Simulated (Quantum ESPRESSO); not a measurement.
## Band-structure run of RuSi (part 1 of 3)

- system: RuSi (P2₁3, 8 atoms in the cell)
- method: Kohn-Sham DFT of a periodic cell, r2SCAN, SG15 PBE 1.2, no spin polarisation (Quantum ESPRESSO 7.5)

The structure derives from a Materials Project entry.

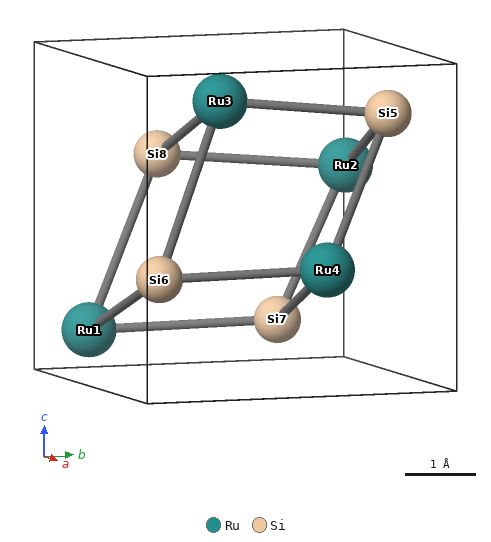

Figure 1. The structure as given in the input (ball-and-stick view of the cell of the calculation, seen slightly off an axis; atoms are numbered from 1 in the order of the input). An atom can appear more than once, as a periodic image.

The input
```
&CONTROL
  calculation = 'scf'
  prefix = 'pwscf'
  outdir = './tmp'
  pseudo_dir = './pseudo'
  tprnfor = .true.
  tstress = .true.
  disk_io = 'low'
/
&SYSTEM
  ibrav = 0
  nat = 8
  ntyp = 2
  ecutwfc = 70
  nbnd = 52
  input_dft = 'r2scan'
  occupations = 'smearing'
  smearing = 'fd'
  degauss = 0.00367493
  nosym = .true.
/
&ELECTRONS
  conv_thr = 1d-08
  electron_maxstep = 120
  mixing_beta = 0.5
/
ATOMIC_SPECIES
Ru   101.0700 Ru_ONCV_PBE-1.2.upf
Si    28.0850 Si_ONCV_PBE-1.2.upf
CELL_PARAMETERS angstrom
   4.7085953800    0.0000000000    0.0000000000
   0.0000000000    4.7085953800    0.0000000000
   0.0000000000    0.0000000000    4.7085953800
ATOMIC_POSITIONS crystal
Ru     0.1294055100    0.1294055100    0.1294055100
Ru     0.3705944900    0.8705944900    0.6294055100
Ru     0.6294055100    0.3705944900    0.8705944900
Ru     0.8705944900    0.6294055100    0.3705944900
Si     0.8375777300    0.8375777300    0.8375777300
Si     0.6624222700    0.1624222700    0.3375777300
Si     0.3375777300    0.6624222700    0.1624222700
Si     0.1624222700    0.3375777300    0.6624222700
K_POINTS automatic
5 5 5 0 0 0
```

File bands.in
```
&CONTROL
  calculation = 'bands'
  prefix = 'pwscf'
  outdir = './tmp'
  pseudo_dir = './pseudo'
  disk_io = 'low'
  verbosity = 'high'
/
&SYSTEM
  ibrav = 0
  nat = 8
  ntyp = 2
  ecutwfc = 70
  nbnd = 52
  input_dft = 'r2scan'
  occupations = 'smearing'
  smearing = 'fd'
  degauss = 0.00367493
  nosym = .true.
/
&ELECTRONS
  conv_thr = 1d-08
  electron_maxstep = 120
  mixing_beta = 0.5
  diago_full_acc = .true.
  startingwfc = 'random'
/
ATOMIC_SPECIES
Ru   101.0700 Ru_ONCV_PBE-1.2.upf
Si    28.0850 Si_ONCV_PBE-1.2.upf
CELL_PARAMETERS angstrom
   4.7085953800    0.0000000000    0.0000000000
   0.0000000000    4.7085953800    0.0000000000
   0.0000000000    0.0000000000    4.7085953800
ATOMIC_POSITIONS crystal
Ru     0.1294055100    0.1294055100    0.1294055100
Ru     0.3705944900    0.8705944900    0.6294055100
Ru     0.6294055100    0.3705944900    0.8705944900
Ru     0.8705944900    0.6294055100    0.3705944900
Si     0.8375777300    0.8375777300    0.8375777300
Si     0.6624222700    0.1624222700    0.3375777300
Si     0.3375777300    0.6624222700    0.1624222700
Si     0.1624222700    0.3375777300    0.6624222700
K_POINTS crystal
60
 0.0000000000  0.0000000000  0.0000000000 1
 0.0000000000  0.0714285714  0.0000000000 1
 0.0000000000  0.1428571429  0.0000000000 1
 0.0000000000  0.2142857143  0.0000000000 1
 0.0000000000  0.2857142857  0.0000000000 1
 0.0000000000  0.3571428571  0.0000000000 1
 0.0000000000  0.4285714286  0.0000000000 1
 0.0000000000  0.5000000000  0.0000000000 1
 0.0714285714  0.5000000000  0.0000000000 1
 0.1428571429  0.5000000000  0.0000000000 1
 0.2142857143  0.5000000000  0.0000000000 1
 0.2857142857  0.5000000000  0.0000000000 1
 0.3571428571  0.5000000000  0.0000000000 1
 0.4285714286  0.5000000000  0.0000000000 1
 0.5000000000  0.5000000000  0.0000000000 1
 0.4545454545  0.4545454545  0.0000000000 1
 0.4090909091  0.4090909091  0.0000000000 1
 0.3636363636  0.3636363636  0.0000000000 1
 0.3181818182  0.3181818182  0.0000000000 1
 0.2727272727  0.2727272727  0.0000000000 1
 0.2272727273  0.2272727273  0.0000000000 1
 0.1818181818  0.1818181818  0.0000000000 1
 0.1363636364  0.1363636364  0.0000000000 1
 0.0909090909  0.0909090909  0.0000000000 1
 0.0454545455  0.0454545455  0.0000000000 1
 0.0000000000  0.0000000000  0.0000000000 1
 0.0357142857  0.0357142857  0.0357142857 1
 0.0714285714  0.0714285714  0.0714285714 1
 0.1071428571  0.1071428571  0.1071428571 1
 0.1428571429  0.1428571429  0.1428571429 1
 0.1785714286  0.1785714286  0.1785714286 1
 0.2142857143  0.2142857143  0.2142857143 1
 0.2500000000  0.2500000000  0.2500000000 1
 0.2857142857  0.2857142857  0.2857142857 1
 0.3214285714  0.3214285714  0.3214285714 1
 0.3571428571  0.3571428571  0.3571428571 1
 0.3928571429  0.3928571429  0.3928571429 1
 0.4285714286  0.4285714286  0.4285714286 1
 0.4642857143  0.4642857143  0.4642857143 1
 0.5000000000  0.5000000000  0.5000000000 1
 0.4545454545  0.5000000000  0.4545454545 1
 0.4090909091  0.5000000000  0.4090909091 1
 0.3636363636  0.5000000000  0.3636363636 1
 0.3181818182  0.5000000000  0.3181818182 1
 0.2727272727  0.5000000000  0.2727272727 1
 0.2272727273  0.5000000000  0.2272727273 1
 0.1818181818  0.5000000000  0.1818181818 1
 0.1363636364  0.5000000000  0.1363636364 1
 0.0909090909  0.5000000000  0.0909090909 1
 0.0454545455  0.5000000000  0.0454545455 1
 0.0000000000  0.5000000000  0.0000000000 1
 0.5000000000  0.5000000000  0.0000000000 1
 0.5000000000  0.5000000000  0.0625000000 1
 0.5000000000  0.5000000000  0.1250000000 1
 0.5000000000  0.5000000000  0.1875000000 1
 0.5000000000  0.5000000000  0.2500000000 1
 0.5000000000  0.5000000000  0.3125000000 1
 0.5000000000  0.5000000000  0.3750000000 1
 0.5000000000  0.5000000000  0.4375000000 1
 0.5000000000  0.5000000000  0.5000000000 1
```

Machine: 2 threads of Intel Xeon @ 2.50GHz (Skylake/Cascade Lake), 96 GiB of memory available, shared host.

Launch command:
```bash
OMP_NUM_THREADS=1 mpirun -n 2 pw.x -nk 2 -in pw.in > pw.out
OMP_NUM_THREADS=1 mpirun -n 2 pw.x -nk 2 -in bands.in > bands.out
```

Log
```
This program is part of the open-source Quantum ESPRESSO suite
     for quantum simulation of materials; please cite
         "P. Giannozzi et al., J. Phys.:Condens. Matter 21 395502 (2009);
         "P. Giannozzi et al., J. Phys.:Condens. Matter 29 465901 (2017);
         "P. Giannozzi et al., J. Chem. Phys. 152 154105 (2020);
          URL
     in publications or presentations arising from this work. More details at

     IMPORTANT: XC functional enforced from input :
     Exchange-correlation= R2SCAN
                           (   0   0   0   0   0 497 498)
     Any further DFT definition will be discarded
     Please, verify this is what you really want

     K-points division:     npool     =       2
     Subspace diagonalization in iterative solution of the eigenvalue problem:
     a serial algorithm will be used

     G-vector sticks info
     --------------------
     sticks:   dense  smooth     PW     G-vecs:    dense   smooth      PW
     Sum        1757    1757    497                55707    55707    8289

     Using Slab Decomposition

     bravais-lattice index     =            0
     lattice parameter (alat)  =       8.8980  a.u.
     unit-cell volume          =     704.4833 (a.u.)^3
     number of atoms/cell      =            8
     number of atomic types    =            2
     number of electrons       =        80.00
     number of Kohn-Sham states=           52
     kinetic-energy cutoff     =      70.0000  Ry
     charge density cutoff     =     280.0000  Ry
     scf convergence threshold =      1.0E-08
     mixing beta               =       0.5000
     number of iterations used =            8  plain     mixing
     Exchange-correlation= R2SCAN
                           (   0   0   0   0   0 497 498)

     celldm(1)=   8.897956  celldm(2)=   0.000000  celldm(3)=   0.000000
     celldm(4)=   0.000000  celldm(5)=   0.000000  celldm(6)=   0.000000

     crystal axes: (cart. coord. in units of alat)
               a(1) = (   1.000000   0.000000   0.000000 )
               a(2) = (   0.000000   1.000000   0.000000 )
               a(3) = (   0.000000   0.000000   1.000000 )

     reciprocal axes: (cart. coord. in units 2 pi/alat)
               b(1) = (  1.000000  0.000000  0.000000 )
               b(2) = (  0.000000  1.000000  0.000000 )
               b(3) = (  0.000000  0.000000  1.000000 )

     PseudoPot. # 1 for Ru read from file:
     Ru_ONCV_PBE-1.2.upf
     Pseudo is Norm-conserving, Zval = 16.0
     Generated using ONCVPSP code by D. R. Hamann
     Using radial grid of  602 points,  6 beta functions with:
                l(1) =   0
                l(2) =   0
                l(3) =   1
                l(4) =   1
                l(5) =   2
                l(6) =   2

     PseudoPot. # 2 for Si read from file:
     Si_ONCV_PBE-1.2.upf
     Pseudo is Norm-conserving, Zval =  4.0
     Generated using ONCVPSP code by D. R. Hamann
     Using radial grid of  602 points,  4 beta functions with:
                l(1) =   0
                l(2) =   0
                l(3) =   1
                l(4) =   1

     atomic species   valence    mass     pseudopotential
     Ru               16.00   101.07000     Ru( 1.00)
     Si                4.00    28.08500     Si( 1.00)

     No symmetry found

   Cartesian axes

     site n.     atom                  positions (alat units)
         1        Ru     tau(   1) = (   0.1294055   0.1294055   0.1294055  )
         2        Ru     tau(   2) = (   0.3705945   0.8705945   0.6294055  )
         3        Ru     tau(   3) = (   0.6294055   0.3705945   0.8705945  )
         4        Ru     tau(   4) = (   0.8705945   0.6294055   0.3705945  )
         5        Si     tau(   5) = (   0.8375777   0.8375777   0.8375777  )
         6        Si     tau(   6) = (   0.6624223   0.1624223   0.3375777  )
         7        Si     tau(   7) = (   0.3375777   0.6624223   0.1624223  )
         8        Si     tau(   8) = (   0.1624223   0.3375777   0.6624223  )

     number of k points=    63  Fermi-Dirac smearing, width (Ry)=  0.0037
                       cart. coord. in units 2pi/alat
        k(    1) = (   0.0000000   0.0000000   0.0000000), wk =   0.0160000
        k(    2) = (   0.0000000   0.0000000   0.2000000), wk =   0.0320000
        k(    3) = (   0.0000000   0.0000000   0.4000000), wk =   0.0320000
        k(    4) = (   0.0000000   0.2000000   0.0000000), wk =   0.0320000
        k(    5) = (   0.0000000   0.2000000   0.2000000), wk =   0.0320000
        k(    6) = (   0.0000000   0.2000000   0.4000000), wk =   0.0320000
        k(    7) = (   0.0000000   0.2000000  -0.4000000), wk =   0.0320000
        k(    8) = (   0.0000000   0.2000000  -0.2000000), wk =   0.0320000
        k(    9) = (   0.0000000   0.4000000   0.0000000), wk =   0.0320000
        k(   10) = (   0.0000000   0.4000000   0.2000000), wk =   0.0320000
        k(   11) = (   0.0000000   0.4000000   0.4000000), wk =   0.0320000
        k(   12) = (   0.0000000   0.4000000  -0.4000000), wk =   0.0320000
        k(   13) = (   0.0000000   0.4000000  -0.2000000), wk =   0.0320000
        k(   14) = (   0.2000000   0.0000000   0.0000000), wk =   0.0320000
        k(   15) = (   0.2000000   0.0000000   0.2000000), wk =   0.0320000
        k(   16) = (   0.2000000   0.0000000   0.4000000), wk =   0.0320000
        k(   17) = (   0.2000000   0.0000000  -0.4000000), wk =   0.0320000
        k(   18) = (   0.2000000   0.0000000  -0.2000000), wk =   0.0320000
        k(   19) = (   0.2000000   0.2000000   0.0000000), wk =   0.0320000
        k(   20) = (   0.2000000   0.2000000   0.2000000), wk =   0.0320000
        k(   21) = (   0.2000000   0.2000000   0.4000000), wk =   0.0320000
        k(   22) = (   0.2000000   0.2000000  -0.4000000), wk =   0.0320000
        k(   23) = (   0.2000000   0.2000000  -0.2000000), wk =   0.0320000
        k(   24) = (   0.2000000   0.4000000   0.0000000), wk =   0.0320000
        k(   25) = (   0.2000000   0.4000000   0.2000000), wk =   0.0320000
        k(   26) = (   0.2000000   0.4000000   0.4000000), wk =   0.0320000
        k(   27) = (   0.2000000   0.4000000  -0.4000000), wk =   0.0320000
        k(   28) = (   0.2000000   0.4000000  -0.2000000), wk =   0.0320000
        k(   29) = (   0.2000000  -0.4000000   0.0000000), wk =   0.0320000
        k(   30) = (   0.2000000  -0.4000000   0.2000000), wk =   0.0320000
        k(   31) = (   0.2000000  -0.4000000   0.4000000), wk =   0.0320000
        k(   32) = (   0.2000000  -0.4000000  -0.4000000), wk =   0.0320000
        k(   33) = (   0.2000000  -0.4000000  -0.2000000), wk =   0.0320000
        k(   34) = (   0.2000000  -0.2000000   0.0000000), wk =   0.0320000
        k(   35) = (   0.2000000  -0.2000000   0.2000000), wk =   0.0320000
        k(   36) = (   0.2000000  -0.2000000   0.4000000), wk =   0.0320000
        k(   37) = (   0.2000000  -0.2000000  -0.4000000), wk =   0.0320000
        k(   38) = (   0.2000000  -0.2000000  -0.2000000), wk =   0.0320000
        k(   39) = (   0.4000000   0.0000000   0.0000000), wk =   0.0320000
        k(   40) = (   0.4000000   0.0000000   0.2000000), wk =   0.0320000
        k(   41) = (   0.4000000   0.0000000   0.4000000), wk =   0.0320000
        k(   42) = (   0.4000000   0.0000000  -0.4000000), wk =   0.0320000
        k(   43) = (   0.4000000   0.0000000  -0.2000000), wk =   0.0320000
        k(   44) = (   0.4000000   0.2000000   0.0000000), wk =   0.0320000
        k(   45) = (   0.4000000   0.2000000   0.2000000), wk =   0.0320000
        k(   46) = (   0.4000000   0.2000000   0.4000000), wk =   0.0320000
        k(   47) = (   0.4000000   0.2000000  -0.4000000), wk =   0.0320000
        k(   48) = (   0.4000000   0.2000000  -0.2000000), wk =   0.0320000
        k(   49) = (   0.4000000   0.4000000   0.0000000), wk =   0.0320000
        k(   50) = (   0.4000000   0.4000000   0.2000000), wk =   0.0320000
        k(   51) = (   0.4000000   0.4000000   0.4000000), wk =   0.0320000
        k(   52) = (   0.4000000   0.4000000  -0.4000000), wk =   0.0320000
        k(   53) = (   0.4000000   0.4000000  -0.2000000), wk =   0.0320000
        k(   54) = (   0.4000000  -0.4000000   0.0000000), wk =   0.0320000
        k(   55) = (   0.4000000  -0.4000000   0.2000000), wk =   0.0320000
        k(   56) = (   0.4000000  -0.4000000   0.4000000), wk =   0.0320000
        k(   57) = (   0.4000000  -0.4000000  -0.4000000), wk =   0.0320000
        k(   58) = (   0.4000000  -0.4000000  -0.2000000), wk =   0.0320000
        k(   59) = (   0.4000000  -0.2000000   0.0000000), wk =   0.0320000
        k(   60) = (   0.4000000  -0.2000000   0.2000000), wk =   0.0320000
        k(   61) = (   0.4000000  -0.2000000   0.4000000), wk =   0.0320000
        k(   62) = (   0.4000000  -0.2000000  -0.4000000), wk =   0.0320000
        k(   63) = (   0.4000000  -0.2000000  -0.2000000), wk =   0.0320000

     Dense  grid:    55707 G-vectors     FFT dimensions: (  48,  48,  48)

     WARNING: libxc functional with ID  497 depends
      on external parameters: check the user_guide of
      QE if you need to modify them or to check their
      default values.

     WARNING: libxc functional with ID  498 depends
      on external parameters: check the user_guide of
      QE if you need to modify them or to check their
      default values.

     Initial potential from superposition of free atoms

     starting charge      79.5705, renormalised to      80.0000
     Starting wfcs are random

     Self-consistent Calculation

     iteration #  1     ecut=    70.00 Ry     beta= 0.50
     Davidson diagonalization with overlap
     ethr =  1.00E-02,  avg # of iterations =  9.9

     total energy              =    -786.27693059 Ry
     estimated scf accuracy    <      33.22820429 Ry

     iteration #  2     ecut=    70.00 Ry     beta= 0.50
     Davidson diagonalization with overlap
     ethr =  1.00E-02,  avg # of iterations =  1.0

     total energy              =    -786.43888402 Ry
     estimated scf accuracy    <       8.55318786 Ry

     iteration #  3     ecut=    70.00 Ry     beta= 0.50
     Davidson diagonalization with overlap
     ethr =  1.00E-02,  avg # of iterations =  1.0

     total energy              =    -786.44344385 Ry
     estimated scf accuracy    <       0.32263810 Ry

     iteration #  4     ecut=    70.00 Ry     beta= 0.50
     Davidson diagonalization with overlap
     ethr =  4.03E-04,  avg # of iterations =  1.2

     total energy              =    -786.45695489 Ry
     estimated scf accuracy    <       0.02122640 Ry

     iteration #  5     ecut=    70.00 Ry     beta= 0.50
     Davidson diagonalization with overlap
     ethr =  2.65E-05,  avg # of iterations =  5.9

     total energy              =    -786.45770338 Ry
     estimated scf accuracy    <       0.01568393 Ry

     iteration #  6     ecut=    70.00 Ry     beta= 0.50
     Davidson diagonalization with overlap
     ethr =  1.96E-05,  avg # of iterations =  1.1

     total energy              =    -786.45837766 Ry
     estimated scf accuracy    <       0.00227952 Ry

     iteration #  7     ecut=    70.00 Ry     beta= 0.50
     Davidson diagonalization with overlap
     ethr =  2.85E-06,  avg # of iterations =  3.4

     total energy              =    -786.45851233 Ry
     estimated scf accuracy    <       0.00006479 Ry

     iteration #  8     ecut=    70.00 Ry     beta= 0.50
     Davidson diagonalization with overlap
     ethr =  8.10E-08,  avg # of iterations =  2.0

     total energy              =    -786.45851699 Ry
     estimated scf accuracy    <       0.00004501 Ry

     iteration #  9     ecut=    70.00 Ry     beta= 0.50
     Davidson diagonalization with overlap
     ethr =  5.63E-08,  avg # of iterations =  1.0

     total energy              =    -786.45851758 Ry
     estimated scf accuracy    <       0.00003100 Ry

     iteration # 10     ecut=    70.00 Ry     beta= 0.50
     Davidson diagonalization with overlap
     ethr =  3.87E-08,  avg # of iterations =  1.0

     total energy              =    -786.45851911 Ry
     estimated scf accuracy    <       0.00000069 Ry

     iteration # 11     ecut=    70.00 Ry     beta= 0.50
     Davidson diagonalization with overlap
     ethr =  8.58E-10,  avg # of iterations =  2.0

     total energy              =    -786.45851920 Ry
     estimated scf accuracy    <       0.00000009 Ry

     iteration # 12     ecut=    70.00 Ry     beta= 0.50
     Davidson diagonalization with overlap
     ethr =  1.16E-10,  avg # of iterations =  2.0

     End of self-consistent calculation

          k = 0.0000 0.0000 0.0000 (  6979 PWs)   bands (ev):

   -57.1751 -57.1223 -57.1222 -57.1222 -26.3253 -26.3252 -26.3252 -26.1489
   -26.1489 -26.1489 -26.1334 -25.9820 -25.9820 -25.9155 -25.9155 -25.9155
     5.0185   9.4154   9.4154   9.4154  12.5669  12.5669  12.5669  13.4145
    13.4885  13.4885  13.4885  14.4044  14.4044  14.4123  14.4123  14.4123
    15.7414  15.7414  15.7414  17.7226  17.7226  17.7226  17.9078  17.9078
    19.4106  19.4106  19.4106  21.6490  21.6491  21.6491  23.0304  23.0304
    23.9337  23.9337  23.9337  24.3447

          k = 0.0000 0.0000 0.2000 (  6976 PWs)   bands (ev):

   -57.1713 -57.1329 -57.1210 -57.1166 -26.3513 -26.3322 -26.2835 -26.1852
   -26.1676 -26.1426 -26.0944 -25.9795 -25.9668 -25.9268 -25.9254 -25.9122
     5.3206   8.5461   9.4753  10.0101  11.6831  12.7958  12.9883  13.0924
    13.1355  13.6316  14.2662  14.2734  14.3922  14.4129  14.5883  14.6089
    15.4393  15.8577  16.0738  17.1082  17.2796  17.7441  17.9022  18.2602
    18.8944  19.2209  20.1023  21.2512  21.5225  21.8558  22.3861  23.0671
    23.5782  23.7492  24.1723  24.7629

          k = 0.0000 0.0000 0.4000 (  6976 PWs)   bands (ev):
```

The r2SCAN band structure behind this (8 atoms in its input) took 17 min on 2 MPI ranks of Intel Xeon Platinum 8259CL (Skylake/Cascade Lake). The machine was shared with other jobs, which can slow a run.
